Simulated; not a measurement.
# Pb_Mg in MgO (Fm-3m), charge 0, part 2 of 2

Wanted: the geometry of Pb_Mg at charge 0 in MgO (Fm-3m), and the states that it brings. We take a cell of 54 host atoms with 1 Mg taken out and 1 Pb put in.

Plane-wave PAW DFT, r2SCAN; relaxation and single points of a defect supercell.

So far: Set-up; Geometry, r2SCAN.

### Step 3. Single point

Level of this step: plane-wave PAW DFT, r2SCAN; single point of a neutral defect supercell on the structure relaxed with r2SCAN; PAW set soft_1.

The relaxed structure is kept and the sampling changed to a 2×2×2 shifted mesh. This run also reports how far each state near the gap is spread.

The sampling is now a 2×2×2 shifted mesh.

q0.point/input.yaml

```yaml
crystal:
  checkpoint: "../q0.relax.run"
  host: checkpoint
basis:
  ecutwfc: 500
  xc_grid: 2
hamiltonian:
  xc: r2scan
  pseudopotentials: { kind: paw, paw: { folder: soft_1 } }
kpoints:
  mp_grid: { grid: [2, 2, 2], shift: [0.5, 0.5, 0.5] }
scf:
  occupations: { method: fermi_dirac, width: 0.01 }
  max_iter: 60
output:
  forces: true
  eigenvalues: true
  charged_corrections:
    epsilon: 3.24
    static_epsilon: 10.37
    defect_position: [0.666667, 0.666667, 0.333333]
  eigenstates: { localisation: true }
  populations: true
  band_densities: [{ bands: [v1, v1] }, { bands: [c1, c1] }]
  write_density: true
  write_potential: true
  volumetric_format: npy
checkpoint:
  read: "../q0.relax.run"
  write: "../q0.point.run"
  compress: false
  write_wavefunctions: false
  write_every: 100000
```

Run with:

```
> dft run input.yaml --threads 4 --pin off --max-ram 7536MiB --backend cpu --events-out ev --progress --plain --runs-dir out
```

Numbers of over 12 decimals in the logs are rounded to 6 here.

Log:

```text
[...]
crystal.checkpoint: the structure is that of <dir>, a `relax` run, at its step 5: its result, under r2scan at a charge of 0 e; 54 atoms read, 0 with a starting moment; crystal.structure_sha256 for this input is
[...]
Crystal: 54 atoms, lattice volume = 502.776 Å³
Basis set: ecut = 500 eV, 12675 PW (Γ), exchange–correlation on 144×144×144 points (8 copies of the dense FFT grid, shifted against one another)
Bands: 272, of which v1, the nominal top of the filled ones, is band 218 counted from 1 (217 counted from 0)
Symmetry: 1 space group operations
[...]
k-points: 4 of 8 (time reversal used)
[...]
Stability of the state it starts from, as read at its close in the unpolarized treatment: not read negative (Ritz values of 1 − χ₀K, real part plus size of imaginary part, from 1.0 to 1.2, by its mixing steps under no symmetry)
[...]
SCF iter   7: F=-77443.430555 eV  HF=-77443.430555 eV  |F-HF|=2.04e-10  |Δ(HF+E_count)|=   1.63e-8  Δρ=1.31e-6  dr2=4.85e-9  dr2_τ=6.03e-10  ethr=2.29e-11  ⟨swp⟩=15.2  Hψ=7557  notcnv=0
SCF 1 converged in 7 iterations: F = -77443.430555 eV  dr2 = 4.85e-9
[...]
SCF converged after 7 iterations
Free energy (F): -77443.430555 eV
[...]
Internal energy: -77443.430555 eV  (E = F + TS)
E sigma→0 (E₀):  -77443.430555 eV
Fermi energy:    12.653447 eV
[...]
--- Forces (eV/Å), atoms counted from 1 ---
  atom   1  Mg    -0.00000678     0.00071831    -0.00877367
  atom   2  O     -0.00523421    -0.00518483     0.00307627
  [... 25 atoms left out ...]
  atom  28  O      0.00171026     0.00213575    -0.07893554
  [... 3 atoms left out ...]
  atom  32  O      0.00088872    -0.07866182     0.00282764
  atom  33  Mg     0.00019891     0.01351887     0.01345153
  atom  34  O      0.07798558    -0.00087619     0.00038906
  [... 9 atoms left out ...]
  atom  44  O     -0.07740470     0.00163731     0.00267728
  atom  45  Mg     0.01342801     0.00038305     0.01221917
  atom  46  O     -0.00128606     0.07815180    -0.00078303
  [... 2 atoms left out ...]
  atom  49  Mg     0.01311843     0.01273930    -0.00002129
  atom  50  O     -0.00163111    -0.00134973     0.07725243
  atom  51  Pb     0.00052420     0.00042399     0.00104367
  [... 3 atoms left out ...]
  max |Σ_I F_I| component: 1.88e-2 eV/Å
--- Band table (eV) ---
[...]
[... further k-points left out ...]
--- Löwdin populations: 54 sites ---
  site symbol       q [e]
     0     Mg      8.4312
     1      O      7.4274
  [... 25 atoms left out ...]
    27      O      7.3072
  [... 3 atoms left out ...]
    31      O      7.3072
    32     Mg      8.4261
    33      O      7.3072
  [... 9 atoms left out ...]
    43      O      7.3072
    44     Mg      8.4260
    45      O      7.3072
  [... 2 atoms left out ...]
    48     Mg      8.4261
    49      O      7.3073
    50     Pb     13.3837
  [... 3 atoms left out ...]
  spilling = 0.008370 (of n_electrons = 436.000000)
--- Band densities, each state counted as filled ---
  window                                       electrons  max residual (eV)  cut levels
  bands: [v1, v1]                               2.000000             3.3e-9           0
  bands: [c1, c1]                               2.000000             1.1e-4           0
```

The job ended after 53 s (4 threads of Arm Neoverse V2, shared host; peak memory 3.5 GiB; 3.4 min of CPU time).

Reading the cycles: dr2 is the Hartree energy of the density residual (eV), the measure of convergence; HF is the Harris–Foulkes estimate of the energy, which meets the free energy F at convergence.

Under r2SCAN at a 2×2×2 shifted mesh the largest force component on this structure is 0.08 eV/Å.

From eigenstates.tsv, first k-point; energies on the run's zero. The participation number counts the atoms that a state is spread over, of 54; bands count from 0.

| spin | band | energy (eV) | occupation | participation | largest share on | share |
| --- | --- | --- | --- | --- | --- | --- |
| both | 212 | 7.737 | 2.00 | 23.9 | O34 | 0.07 |
| both | 213 | 7.905 | 2.00 | 19.4 | O32 | 0.09 |
| both | 214 | 7.905 | 2.00 | 19.4 | O34 | 0.09 |
| both | 215 | 8.132 | 2.00 | 29.6 | O38 | 0.04 |
| both | 216 | 8.132 | 2.00 | 29.6 | O12 | 0.04 |
| both | 217 | 10.590 | 2.00 | 7.3 | Pb51 | 0.27 |
| both | 218 | 14.559 | 0.00 | 48.5 | Pb51 | 0.06 |
| both | 219 | 15.298 | 0.00 | 17.5 | Pb51 | 0.19 |
| both | 220 | 15.311 | 0.00 | 10.6 | Pb51 | 0.24 |
| both | 221 | 15.312 | 0.00 | 10.6 | Pb51 | 0.24 |
| both | 222 | 16.538 | 0.00 | 49.4 | O26 | 0.03 |

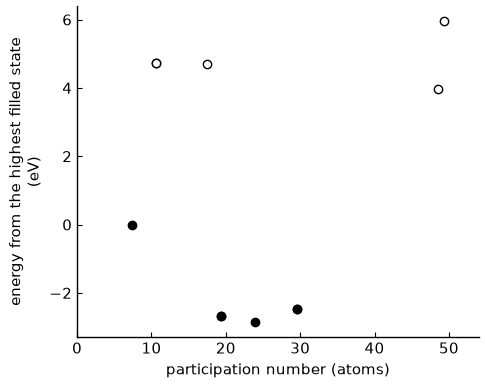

States next to the filling edge at the first k-point: energy against spread. Filled marks are occupied, open marks empty.

Under r2SCAN at the first k-point of a 2×2×2 shifted mesh, the highest filled state is spread over 7 of 54 atoms, and the lowest empty one, 3.97 eV above it, is spread over 49 of 54 atoms.

Valence electrons by atom (Löwdin), nearest atoms first, with the excess over far atoms of the same element, which can also hold differences between inequivalent host sites (the log counts sites from 0):

| atom | distance from the centre (Å) | electrons | excess |
| --- | --- | --- | --- |
| Pb51 | 0.01 | 13.384 | - |
| O28 | 2.30 | 7.307 | -0.121 |
| O32 | 2.31 | 7.307 | -0.120 |
| O44 | 2.31 | 7.307 | -0.120 |
| O34 | 2.32 | 7.307 | -0.120 |
| O46 | 2.32 | 7.307 | -0.120 |
| O50 | 2.32 | 7.307 | -0.120 |
| Mg33 | 3.01 | 8.426 | -0.008 |

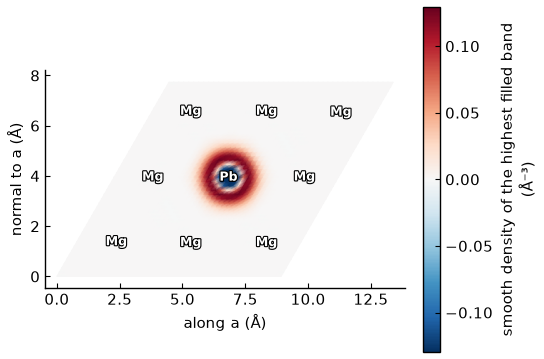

Smooth density of the highest filled band in the ac plane at fractional y = 0.667, through the centre, with atoms of Mg and Pb within 0.45 Å of it.

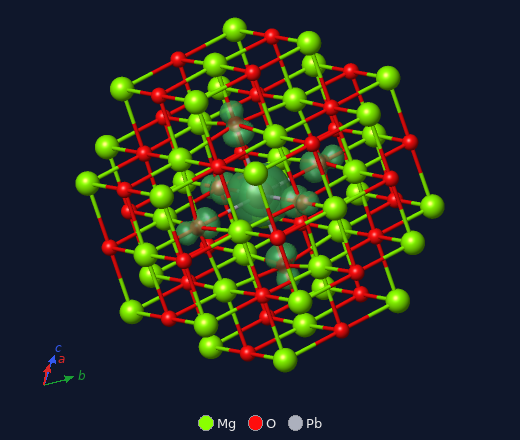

Surfaces of smooth density of the highest filled band = ±0.094 Å⁻³, which hold about 50 % of the integral of its size. The two colours are the two signs. Atoms within 5.5 Å of the centre are drawn.

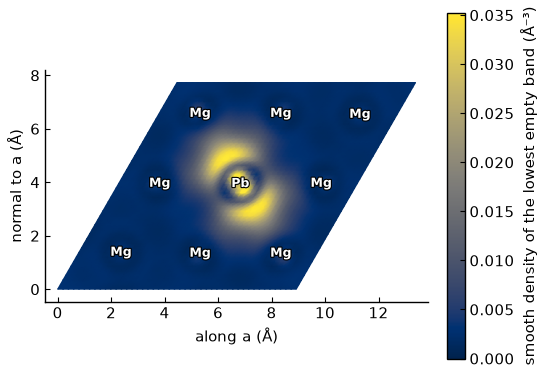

Smooth density of the lowest empty band in the ac plane at fractional y = 0.667, through the centre, with atoms of Mg and Pb within 0.45 Å of it.

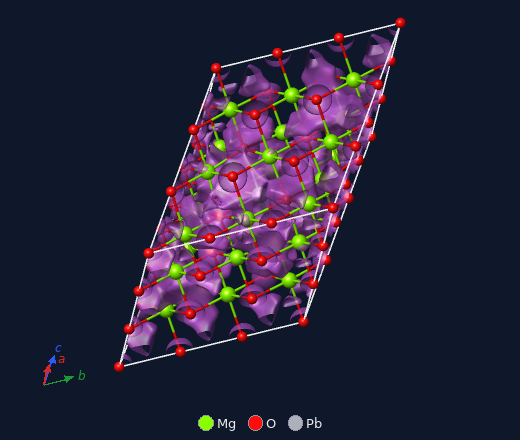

Surface of smooth density of the lowest empty band = 0.003 Å⁻³, which holds about 70 % of the integral of its size. Bonds to atoms that aren't drawn are left out.

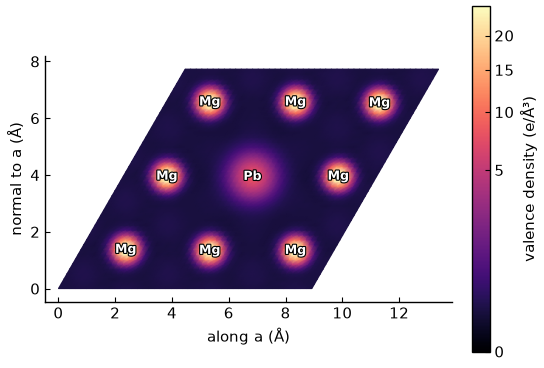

Valence density in the ac plane at fractional y = 0.667, through the centre, with atoms of Mg and Pb within 0.45 Å of it. It is the smooth field of the valence electrons, not physical close to the nuclei. The colour scale is stretched toward low values.

From the caveats of place-levels on the r2SCAN run of this state at a 2×2×2 shifted mesh, each cut to its opening words:

- charge 0: its alignment with the host at atomic sites is doubtful: the cell is too small to show whether the defect's potential has decayed: take a larger one

### Step 4. What came out

| Quantity | Value |
| --- | --- |
| charge | 0 |
| total moment | none, the run has no spin polarisation |
| energy gained in the first finished relaxation of this state as set up | 3.78 eV, from the randomly displaced start |
| largest displacement from the ideal sites | 0.21 Å |
| neighbours of Pb51 | O 2.31, O 2.31, O 2.31, O 2.31, O 2.31, O 2.31 Å |
| move of Pb51 off its site | 0.00 Å |
| highest filled state at the first k-point | spread over 7 of 54 atoms |
| lowest empty state at the first k-point | 3.97 eV above it, spread over 49 of 54 atoms |

**Reading.** At charge 0 the cell relaxes by 3.78 eV from its start (a figure that depends in part on that start) in its first finished relaxation; after the last one (r2SCAN) atoms stand up to 0.21 Å from the ideal sites; at the first k-point the highest filled state is spread over 7 of 54 atoms and the lowest empty one lies 3.97 eV above it. place-levels (r2SCAN) holds charge 0 at 0 μB, and puts (+1/0) at 2.49 eV and (0/−1) at 6.17 eV (with band filling) above the valence top, with a gap of 5.68 eV. The energy fell by 3.777 eV from the randomly displaced start; against the sites as typed, O44 ends farthest off, by 0.21 Å, once the mean shift is taken out. Keep in mind: the images are only 8.9 Å apart; r2SCAN makes the gap too small and tends to spread out bound carriers; spin–orbit coupling, which can matter with heavy atoms, is left out.

[Logs are printed without paths, hosts, clocks, repeated set-up lines and the standing remarks that a program may print on its own settings, such as how far it seeks lower states.]

[Hosts, paths, dates, database ids (printed as entryN), source tags and the programs' standing remarks are cut or masked in the printed files.]

[A defect's name tells the site on which it was built; relaxed atoms can leave that site.]

[For some hosts the program warned that the k-mesh of the response run may be too coarse for force constants and the static dielectric constant; such warnings are not shown here.]
